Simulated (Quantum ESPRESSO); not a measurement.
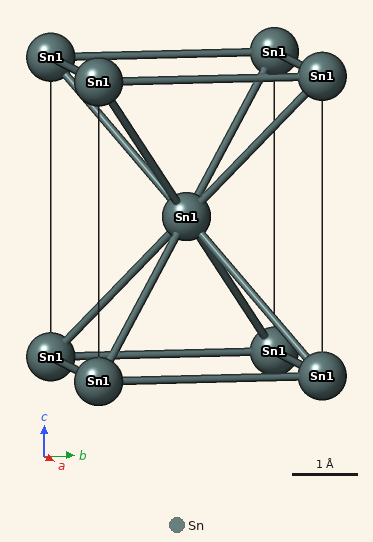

**Figure 1.** The structure (ball-and-stick view of the cell 2 times as large as that of the calculation, set on its symmetry axes, seen slightly off an axis; atoms are numbered from 1 in the order of the input). An atom can appear more than once, as a periodic image. Near neighbours in the periodic cell (some may lie outside the picture): Sn has 12 Sn at 3.41 to 3.55 Å.

## Sn: relaxation of cell and atoms

System: Sn (Immm, 1 atom in the cell).
Method: Kohn-Sham DFT of a periodic cell, PBEsol with D3(BJ), GBRV 1.5 PBEsol, no spin polarisation (Quantum ESPRESSO 7.5).

The structure derives from a Materials Project entry.

## The input
```
&CONTROL
  calculation = 'vc-relax'
  prefix = 'pwscf'
  outdir = './tmp'
  pseudo_dir = './pseudo'
  tprnfor = .true.
  tstress = .true.
  disk_io = 'low'
  nstep = 40
  forc_conv_thr = 0.0004
  etot_conv_thr = 1d-05
/
&SYSTEM
  ibrav = 0
  nat = 1
  ntyp = 1
  ecutwfc = 68
  ecutrho = 544
  nbnd = 13
  occupations = 'smearing'
  smearing = 'fd'
  degauss = 0.00367493
  vdw_corr = 'grimme-d3'
  dftd3_version = 4
/
&ELECTRONS
  conv_thr = 2d-10
  electron_maxstep = 120
  mixing_beta = 0.5
/
&IONS
  ion_dynamics = 'bfgs'
/
&CELL
  cell_dynamics = 'bfgs'
  press = 0
  press_conv_thr = 0.3
/
ATOMIC_SPECIES
Sn   118.7100 sn_pbesol_v1.4.uspp.F.UPF
CELL_PARAMETERS bohr
  -3.2626858535    3.3552975514    4.4188259657
   3.2626858535   -3.3552975514    4.4188259657
   3.2626858535    3.3552975514   -4.4188259657
ATOMIC_POSITIONS bohr
Sn     0.0000000000    0.0000000000    0.0000000000
K_POINTS automatic
11 11 11 0 0 0
```

Hardware: 2 threads of Arm Neoverse V2, 24 GiB of memory available, shared host.

Run as:
```bash
OMP_NUM_THREADS=1 mpirun -n 2 pw.x -nk 2 -in pw.in > pw.out
```

## The program's output
```
This program is part of the open-source Quantum ESPRESSO suite
     for quantum simulation of materials; please cite
         "P. Giannozzi et al., J. Phys.:Condens. Matter 21 395502 (2009);
         "P. Giannozzi et al., J. Phys.:Condens. Matter 29 465901 (2017);
         "P. Giannozzi et al., J. Chem. Phys. 152 154105 (2020);
          URL
     in publications or presentations arising from this work. More details at

     Message from routine setup:
     using ibrav=0 with symmetry is DISCOURAGED, use correct ibrav instead

     K-points division:     npool     =       2
     Subspace diagonalization in iterative solution of the eigenvalue problem:
     a serial algorithm will be used

     G-vector sticks info
     --------------------
     sticks:   dense  smooth     PW     G-vecs:    dense   smooth      PW
     Sum        1783     891    281                41429    14679    2621

     Using Slab Decomposition

     bravais-lattice index     =            0
     lattice parameter (alat)  =       6.4365  a.u.
     unit-cell volume          =     193.4965 (a.u.)^3
     number of atoms/cell      =            1
     number of atomic types    =            1
     number of electrons       =        14.00
     number of Kohn-Sham states=           13
     kinetic-energy cutoff     =      68.0000  Ry
     charge density cutoff     =     544.0000  Ry
     scf convergence threshold =      2.0E-10
     mixing beta               =       0.5000
     number of iterations used =            8  plain     mixing
     energy convergence thresh.=      1.0E-05
     force convergence thresh. =      4.0E-04
     press convergence thresh. =      3.0E-01
     Exchange-correlation= SLA  PW   PSX  PSC
                           (   1   4  10   8   0   0   0)
     nstep                     =           40

     celldm(1)=   6.436549  celldm(2)=   0.000000  celldm(3)=   0.000000
     celldm(4)=   0.000000  celldm(5)=   0.000000  celldm(6)=   0.000000

     crystal axes: (cart. coord. in units of alat)
               a(1) = (  -0.506900   0.521288   0.686521 )
               a(2) = (   0.506900  -0.521288   0.686521 )
               a(3) = (   0.506900   0.521288  -0.686521 )

     reciprocal axes: (cart. coord. in units 2 pi/alat)
               b(1) = ( -0.000000  0.959162  0.728310 )
               b(2) = (  0.986388  0.000000  0.728310 )
               b(3) = (  0.986388  0.959162  0.000000 )

     PseudoPot. # 1 for Sn read from file:
     sn_pbesol_v1.4.uspp.F.UPF
     Pseudo is Ultrasoft + core correction, Zval = 14.0
     Generated by new atomic code, or converted to UPF format
     Using radial grid of  891 points,  6 beta functions with:
                l(1) =   0
                l(2) =   0
                l(3) =   1
                l(4) =   1
                l(5) =   2
                l(6) =   2
     Q(r) pseudized with  8 coefficients,  rinner =    1.350   1.350   1.350
                                                       1.350   1.350

     atomic species   valence    mass     pseudopotential
     Sn               14.00   118.71000     Sn( 1.00)

      8 Sym. Ops., with inversion, found

   Cartesian axes

     site n.     atom                  positions (alat units)
         1        Sn     tau(   1) = (   0.0000000   0.0000000   0.0000000  )

     --------------------------------------------
     DFT-D3 Dispersion Correction (3-body terms):
     --------------------------------------------
       Reference C6 values for interpolation:

         atom   Coordination number   C6
         Sn         0.000          1255.14
         Sn         0.951          1084.09
         Sn         1.950          1010.83
         Sn         2.926           818.29
         Sn         3.912           672.20

       Values used:

         atom   Coordination number  R0_AB[au]  C6      C8
         Sn         5.033            3.957    672.20  84369.11

         Molecular C6 ( Ry / a.u.^6 ) =       672.20

     number of k points=   216  Fermi-Dirac smearing, width (Ry)=  0.0037

     Number of k-points >= 100: set verbosity='high' to print them.

     Dense  grid:    41429 G-vectors     FFT dimensions: (  48,  48,  48)

     Smooth grid:    14679 G-vectors     FFT dimensions: (  36,  36,  36)

     Initial potential from superposition of free atoms

     starting charge      13.0000, renormalised to      14.0000
     Starting wfcs are    9 randomized atomic wfcs +    4 random wfcs

     Self-consistent Calculation

     iteration #  1     ecut=    68.00 Ry     beta= 0.50
     Davidson diagonalization with overlap
     ethr =  1.00E-02,  avg # of iterations =  7.0

     total energy              =    -158.66667727 Ry
     estimated scf accuracy    <       1.17825715 Ry

     iteration #  2     ecut=    68.00 Ry     beta= 0.50
     Davidson diagonalization with overlap
     ethr =  8.42E-03,  avg # of iterations =  2.0

     total energy              =    -158.94112362 Ry
     estimated scf accuracy    <       0.01210657 Ry

     iteration #  3     ecut=    68.00 Ry     beta= 0.50
     Davidson diagonalization with overlap
     ethr =  8.65E-05,  avg # of iterations =  5.1

     total energy              =    -158.94236546 Ry
     estimated scf accuracy    <       0.00298189 Ry

     iteration #  4     ecut=    68.00 Ry     beta= 0.50
     Davidson diagonalization with overlap
     ethr =  2.13E-05,  avg # of iterations =  2.7

     total energy              =    -158.94275922 Ry
     estimated scf accuracy    <       0.00030297 Ry

     iteration #  5     ecut=    68.00 Ry     beta= 0.50
     Davidson diagonalization with overlap
     ethr =  2.16E-06,  avg # of iterations =  4.1

     total energy              =    -158.94286806 Ry
     estimated scf accuracy    <       0.00001756 Ry

     iteration #  6     ecut=    68.00 Ry     beta= 0.50
     Davidson diagonalization with overlap
     ethr =  1.25E-07,  avg # of iterations =  1.6

     total energy              =    -158.94286232 Ry
     estimated scf accuracy    <       0.00000936 Ry

     iteration #  7     ecut=    68.00 Ry     beta= 0.50
     Davidson diagonalization with overlap
     ethr =  6.68E-08,  avg # of iterations =  2.0

     total energy              =    -158.94286513 Ry
     estimated scf accuracy    <       0.00000005 Ry

     iteration #  8     ecut=    68.00 Ry     beta= 0.50
     Davidson diagonalization with overlap
     ethr =  3.75E-10,  avg # of iterations =  4.0

     total energy              =    -158.94286516 Ry
     estimated scf accuracy    <       0.00000001 Ry

     iteration #  9     ecut=    68.00 Ry     beta= 0.50
     Davidson diagonalization with overlap
     ethr =  8.01E-11,  avg # of iterations =  2.0

     total energy              =    -158.94286516 Ry
     estimated scf accuracy    <          1.5E-09 Ry

     iteration # 10     ecut=    68.00 Ry     beta= 0.50
     Davidson diagonalization with overlap
     ethr =  1.06E-11,  avg # of iterations =  2.4

     total energy              =    -158.94286516 Ry
     estimated scf accuracy    <          2.4E-10 Ry

[... 78 further cycles ...]
     iteration #  2     ecut=    68.00 Ry     beta= 0.50
     Davidson diagonalization with overlap
     ethr =  8.26E-03,  avg # of iterations =  2.0

     total energy              =    -158.94516762 Ry
     estimated scf accuracy    <       0.01081246 Ry

     iteration #  3     ecut=    68.00 Ry     beta= 0.50
     Davidson diagonalization with overlap
     ethr =  7.72E-05,  avg # of iterations =  5.0

     total energy              =    -158.94706197 Ry
     estimated scf accuracy    <       0.00312772 Ry

     iteration #  4     ecut=    68.00 Ry     beta= 0.50
     Davidson diagonalization with overlap
     ethr =  2.23E-05,  avg # of iterations =  2.4

     total energy              =    -158.94750948 Ry
     estimated scf accuracy    <       0.00053230 Ry

     iteration #  5     ecut=    68.00 Ry     beta= 0.50
     Davidson diagonalization with overlap
     c_bands:  1 eigenvalues not converged
     ethr =  3.80E-06,  avg # of iterations =  3.4

     total energy              =    -158.94759560 Ry
     estimated scf accuracy    <       0.00001007 Ry

     iteration #  6     ecut=    68.00 Ry     beta= 0.50
     Davidson diagonalization with overlap
     ethr =  7.19E-08,  avg # of iterations =  3.9

     total energy              =    -158.94760192 Ry
     estimated scf accuracy    <       0.00001201 Ry

     iteration #  7     ecut=    68.00 Ry     beta= 0.50
     Davidson diagonalization with overlap
     ethr =  7.19E-08,  avg # of iterations =  2.0

     total energy              =    -158.94760490 Ry
     estimated scf accuracy    <          4.1E-09 Ry

     iteration #  8     ecut=    68.00 Ry     beta= 0.50
     Davidson diagonalization with overlap
     ethr =  2.96E-11,  avg # of iterations =  4.9

     total energy              =    -158.94760491 Ry
     estimated scf accuracy    <          2.9E-09 Ry

     iteration #  9     ecut=    68.00 Ry     beta= 0.50
     Davidson diagonalization with overlap
     ethr =  2.08E-11,  avg # of iterations =  2.0

     total energy              =    -158.94760491 Ry
     estimated scf accuracy    <          1.7E-10 Ry

     iteration # 10     ecut=    68.00 Ry     beta= 0.50
     Davidson diagonalization with overlap
     ethr =  1.21E-12,  avg # of iterations =  1.8

     total energy              =    -158.94760491 Ry
     estimated scf accuracy    <          2.3E-10 Ry

     iteration # 11     ecut=    68.00 Ry     beta= 0.50
     Davidson diagonalization with overlap
     ethr =  1.21E-12,  avg # of iterations =  2.1

     End of self-consistent calculation

     Number of k-points >= 100: set verbosity='high' to print the bands.

     the Fermi energy is    11.8731 ev

!    total energy              =    -158.94760491 Ry
     estimated scf accuracy    <          7.5E-13 Ry
     smearing contrib. (-TS)   =      -0.00037783 Ry
     internal energy E=F+TS    =    -158.94722708 Ry

     The total energy is F=E-TS. E is the sum of the following terms:
     one-electron contribution =     -49.91755480 Ry
     hartree contribution      =      35.70342402 Ry
     xc contribution           =     -42.58674378 Ry
     ewald contribution        =    -102.11689652 Ry
     DFT-D3 Dispersion         =      -0.02945600 Ry

     convergence has been achieved in  11 iterations

     Forces acting on atoms (cartesian axes, Ry/au):

     atom    1 type  1   force =     0.00000000    0.00000000    0.00000000

     Total force =     0.000000     Total SCF correction =     0.000000

     Computing stress (Cartesian axis) and pressure

          total   stress  (Ry/bohr**3)                   (kbar)     P=        3.22
   0.00002058   0.00000000   0.00000000            3.03        0.00        0.00
  -0.00000000   0.00002248   0.00000000           -0.00        3.31        0.00
  -0.00000000   0.00000000   0.00002267           -0.00        0.00        3.34

=------------------------------------------------------------------------------=
   JOB DONE.
=------------------------------------------------------------------------------=
```

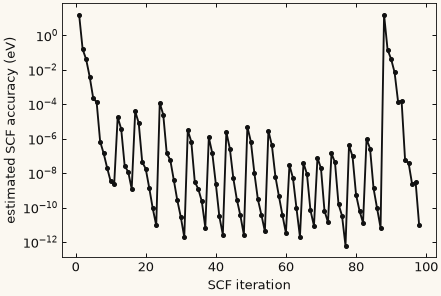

**Figure 2.** Convergence of the self-consistent field: estimated SCF accuracy against the iteration. The field takes 98 iterations in all.

## Key numbers

```csv
quantity,value
outcome,converged
space group (tolerance 0.01 Å),Immm (71) → I4/mmm (139)
electrons treated,14
free energy,−2162.5923 eV
Fermi energy,11.873 eV
gap on the k-point mesh,none (metallic)
pressure,0.32 GPa
final volume,25.24 Å³
largest force (length of the vector) at the end,under 0.001 eV/Å
final cell,"a = 3.273 Å, b = 3.273 Å, c = 3.273 Å, α = 118.70°, β = 118.72°, γ = 92.25°"
wall time,7.9 min (CPU time 16 min)
peak memory,0.34 GiB
```
